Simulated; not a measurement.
# La_Li in LiF (Fm-3m), charge +2, part 2 of 2

One charge state (+2) of a substitutional impurity in LiF (Fm-3m), run in a cell of 54 host atoms with 1 Li taken out and 1 La put in.

Plane-wave PAW DFT, PBEsol; relaxation and single points of a defect supercell at fixed charge in a uniform background.

So far: Starting point; Relaxing the atoms, PBEsol.

## 3. Single point

Level of this step: plane-wave PAW DFT, PBEsol; single point of a charged defect supercell on the structure relaxed with PBEsol; PAW set soft_1.

Defect states can disperse in a cell of this size, so the energy is taken again at a 2×2×2 shifted mesh, on the relaxed structure. This run also reports how far each state near the gap is spread.

The sampling is now a 2×2×2 shifted mesh.

Contents of qp2.point/input.yaml:

```yaml
crystal:
  checkpoint: "../qp2.relax.run"
  host: checkpoint
total_charge: 2
basis:
  ecutwfc: 420
  xc_grid: 2
hamiltonian:
  xc: pbesol
  pseudopotentials: { kind: paw, paw: { folder: soft_1 }, xc_functional: pbe }
kpoints:
  mp_grid: { grid: [2, 2, 2], shift: [0.5, 0.5, 0.5] }
scf:
  occupations: { method: fermi_dirac, width: 0.01 }
  max_iter: 80
output:
  forces: true
  eigenvalues: true
  charged_corrections:
    epsilon: 2.09
    static_epsilon: 9.46
    defect_position: [0.666667, 0.666667, 0.333333]
  eigenstates: { localisation: true }
  populations: true
  band_densities: [{ bands: [v1, v1] }, { bands: [c1, c1] }]
  write_density: true
  write_potential: true
  volumetric_format: npy
checkpoint:
  read: "../qp2.relax.run"
  write: "../qp2.point.run"
  compress: false
  write_wavefunctions: false
  write_every: 100000
```

Command:

```
$ dft run input.yaml --threads 4 --pin off --max-ram 7536MiB --backend cpu --events-out ev --progress --plain --runs-dir out
```

Numbers of over 12 decimals in the logs are rounded to 6 here.

Log:

```text
[...]
crystal.checkpoint: the structure is that of <dir>, a `relax` run, at its step 5: its result, under pbesol at a charge of 2 e; 54 atoms read, 0 with a starting moment; crystal.structure_sha256 for this input is
La: projections on atomic orbitals take those of the free atom [Kr 4d10] 4f0 5s2 5p6 5d1 6s2, of charge +0.00 (hamiltonian.pseudopotentials.projection_atoms); the dataset's partial waves leave at most 1.9e-5 of an orbital's norm unspanned inside its sphere
[...]
Crystal: 54 atoms, lattice volume = 434.138 Å³
Basis set: ecut = 420 eV, 8441 PW (Γ), exchange–correlation on 120×120×120 points (8 copies of the dense FFT grid, shifted against one another)
Bands: 192, of which v1, the nominal top of the filled ones, is band 138 counted from 1 (137 counted from 0)
Symmetry: 1 space group operations
[...]
k-points: 4 of 8 (time reversal used)
[...]
Stability of the state it starts from, as read at its close in the unpolarized treatment: not read negative (Ritz values of 1 − χ₀K, real part plus size of imaginary part, from 1.0 to 1.3, by its mixing steps under no symmetry)
[...]
iter 1 solved again at ethr=6.25e-7 eV; its pass at ethr=3.10e-3 eV (dr2=1.72e-3 eV) is discarded
[...]
SCF iter   6: F=-33147.292871 eV  HF=-33147.292871 eV  |F-HF|=1.10e-8  |Δ(HF+E_count)|=   4.10e-8  Δρ=4.17e-6  dr2=4.67e-8  ethr=3.62e-11  ⟨swp⟩=12.0  Hψ=4292  notcnv=0
SCF 1 converged in 6 iterations: F = -33147.292871 eV  dr2 = 4.67e-8
[...]
SCF converged after 6 iterations
Free energy (F): -33147.292871 eV
[...]
Internal energy: -33147.292871 eV  (E = F + TS)
E sigma→0 (E₀):  -33147.292871 eV
Fermi energy:    5.449951 eV
[...]
--- Forces (eV/Å), atoms counted from 1 ---
  atom   1  Li     0.00070199    -0.00064647    -0.00180202
  atom   2  F     -0.00722382    -0.00682370     0.00006150
  [... 25 atoms left out ...]
  atom  28  F     -0.00965239    -0.00613435    -0.01254790
  [... 3 atoms left out ...]
  atom  32  F     -0.00194798    -0.00946226    -0.00444972
  [... 1 atom left out ...]
  atom  34  F      0.01217000     0.00161305     0.01176746
  atom  35  Li     0.00039526    -0.00127036    -0.00041001
  [... 8 atoms left out ...]
  atom  44  F     -0.01257320    -0.00217877    -0.00867964
  [... 1 atom left out ...]
  atom  46  F      0.00121342     0.01499668     0.00433196
  atom  47  Li     0.00045649    -0.00018434    -0.00055277
  [... 2 atoms left out ...]
  atom  50  F      0.01038418     0.00244925     0.01161419
  atom  51  La     0.00097721    -0.00313976     0.00008494
  [... 1 atom left out ...]
  atom  53  Li    -0.00036752     0.00062133    -0.00366056
  [... 1 atom left out ...]
  max |Σ_I F_I| component: 5.02e-6 eV/Å
--- Charged-cell corrections in eV (Makov–Payne, q = +2.000 e, ε = 2.090 of the electrons, 9.460 with the ions) ---
[...]
E_corr1          = +5.256127  (monopole, q²α_M/2εL)
  F Makov-Payne    = n/a  (the rows are of the electrons' constant alone; dft place-levels tells what screens the charge)
[...]
--- Band table (eV) ---
[...]
[... further k-points left out ...]
--- Löwdin populations: 54 sites ---
  site symbol       q [e]
     0     Li      2.2141
     1      F      7.7167
  [... 25 atoms left out ...]
    27      F      7.4887
  [... 3 atoms left out ...]
    31      F      7.4866
  [... 1 atom left out ...]
    33      F      7.4878
    34     Li      2.2079
  [... 8 atoms left out ...]
    43      F      7.4884
  [... 1 atom left out ...]
    45      F      7.4897
    46     Li      2.2080
  [... 2 atoms left out ...]
    49      F      7.4875
    50     La     10.2028
  [... 1 atom left out ...]
    52     Li      2.2079
  [... 1 atom left out ...]
  spilling = 0.005343 (of n_electrons = 276.000000)
--- Band densities, each state counted as filled ---
  window                                       electrons  max residual (eV)  cut levels
  bands: [v1, v1]                               2.000000            9.5e-10           0
  bands: [c1, c1]                               2.000000             1.7e-4           0
```

It took 27 s on 4 threads of Arm Neoverse V1, shared host; peak memory 1.8 GiB; 1.7 min of CPU time.

Under PBEsol at a 2×2×2 shifted mesh the largest force component on this structure is 0.01 eV/Å.

States next to the filling edge at the first k-point, on the run's own zero (eigenstates.tsv). The participation number counts the atoms that a state is spread over, of 54; bands count from 0.

| spin | band | energy (eV) | occupation | participation | largest share on | share |
| --- | --- | --- | --- | --- | --- | --- |
| both | 132 | 1.801 | 2.00 | 18.6 | F54 | 0.10 |
| both | 133 | 1.833 | 2.00 | 19.9 | F40 | 0.07 |
| both | 134 | 1.889 | 2.00 | 16.8 | F38 | 0.09 |
| both | 135 | 1.889 | 2.00 | 16.9 | F52 | 0.09 |
| both | 136 | 1.960 | 2.00 | 22.9 | F12 | 0.06 |
| both | 137 | 1.961 | 2.00 | 22.9 | F36 | 0.06 |
| both | 138 | 8.935 | 0.00 | 1.2 | La51 | 0.93 |
| both | 139 | 9.104 | 0.00 | 1.2 | La51 | 0.92 |
| both | 140 | 9.105 | 0.00 | 1.2 | La51 | 0.92 |
| both | 141 | 9.110 | 0.00 | 1.2 | La51 | 0.92 |
| both | 142 | 9.431 | 0.00 | 1.2 | La51 | 0.90 |

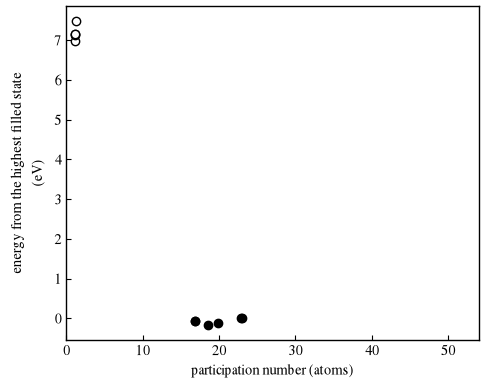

States next to the filling edge at the first k-point: energy against spread. Filled marks are occupied, open marks empty.

Under PBEsol at the first k-point of a 2×2×2 shifted mesh, the highest filled state is spread over 23 of 54 atoms, and the lowest empty one, 6.97 eV above it, is spread over 1 of 54 atoms.

Valence electrons by atom (Löwdin), nearest atoms first, with the excess over far atoms of the same element, which can also hold differences between inequivalent host sites (the log counts sites from 0):

| atom | distance from the centre (Å) | electrons | excess |
| --- | --- | --- | --- |
| La51 | 0.01 | 10.203 | - |
| F28 | 2.23 | 7.489 | -0.228 |
| F46 | 2.23 | 7.490 | -0.227 |
| F34 | 2.23 | 7.488 | -0.229 |
| F44 | 2.23 | 7.488 | -0.228 |
| F32 | 2.24 | 7.487 | -0.230 |
| F50 | 2.24 | 7.487 | -0.229 |
| Li35 | 3.02 | 2.208 | -0.006 |

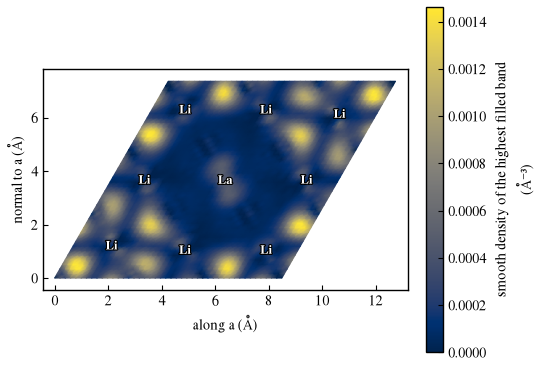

Smooth density of the highest filled band in the ac plane at fractional y = 0.667, through the centre, with atoms of Li and La within 0.45 Å of it.

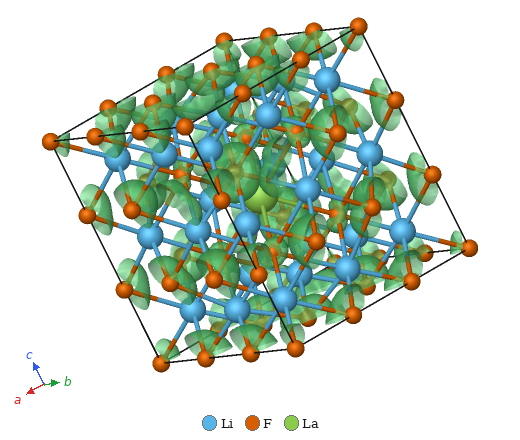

Surface of smooth density of the highest filled band = 0.017 Å⁻³, which holds about 70 % of the integral of its size. Bonds to atoms that aren't drawn are left out.

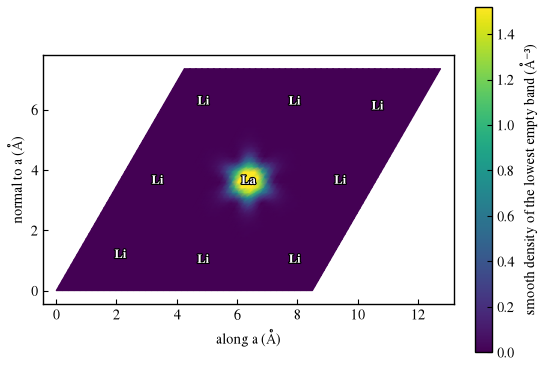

Smooth density of the lowest empty band in the ac plane at fractional y = 0.667, through the centre, with atoms of Li and La within 0.45 Å of it.

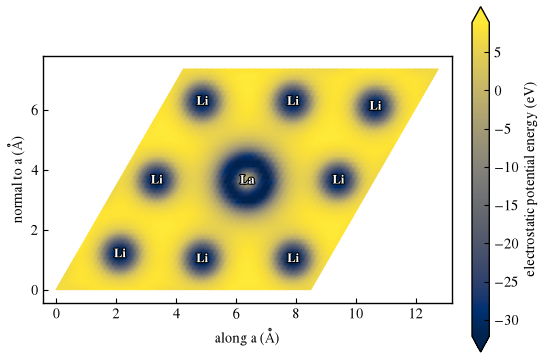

Electrostatic potential energy in the ac plane at fractional y = 0.667, through the centre, with atoms of Li and La within 0.45 Å of it. With pseudopotentials it is smooth inside the atoms' cores, unlike the true potential.

From the caveats of place-levels on the PBEsol run of this state at a 2×2×2 shifted mesh, each cut to its opening words:

- charge +2: it parts from the run at its places by a charge that spreads by about 1.4 Å along one vector (1.2 Å or more is wide), by its potential at epsilon 2.09, taken [...]
- charge +2: its alignment with the host at atomic sites is doubtful: the cell is too small to show whether the defect's potential has decayed: take a larger one

## 4. Results

* charge: +2
* total moment: none, the run has no spin polarisation
* energy gained in the first finished relaxation of this state as set up: 5.58 eV, from the randomly displaced start
* largest displacement from the ideal sites: 0.23 Å
* neighbours of La51: F 2.23, F 2.23, F 2.23, F 2.23, F 2.23, F 2.23 Å
* move of La51 off its site: 0.01 Å
* highest filled state at the first k-point: spread over 23 of 54 atoms
* lowest empty state at the first k-point: 6.97 eV above it, spread over 1 of 54 atoms

In words: At charge +2 the cell relaxes by 5.58 eV from its start (a figure that depends in part on that start) in its first finished relaxation; after the last one (PBEsol) atoms stand up to 0.23 Å from the ideal sites; at the first k-point the highest filled state is spread over 23 of 54 atoms and the lowest empty one lies 6.97 eV above it. place-levels (PBEsol) holds charge +2 at 0 μB, and puts (+2/+1) at 6.85 eV above the valence top, with a gap of 9.06 eV. The energy fell by 5.576 eV from the randomly displaced start; against the sites as typed, F32 ends farthest off, by 0.23 Å, once the mean shift is taken out. Against a neutral run at the same places, place-levels reads the difference in charge as wide (1.41 Å where it is widest against the cell, wide from 1.20 Å); the carrier so read can be that of either run. Keep in mind: the images are only 8.5 Å apart; PBEsol makes the gap too small and tends to spread out bound carriers; spin–orbit coupling, which can matter with heavy atoms, is left out.

[Logs are printed without paths, hosts, clocks, repeated set-up lines and the standing remarks that a program may print on its own settings, such as how far it seeks lower states.]

[Hosts, paths, dates, database ids (printed as entryN), source tags and the programs' standing remarks are cut or masked in the printed files.]

[A defect's name tells the site on which it was built; relaxed atoms can leave that site.]

[For some hosts the program warned that the k-mesh of the response run may be too coarse for force constants and the static dielectric constant; such warnings are not shown here.]
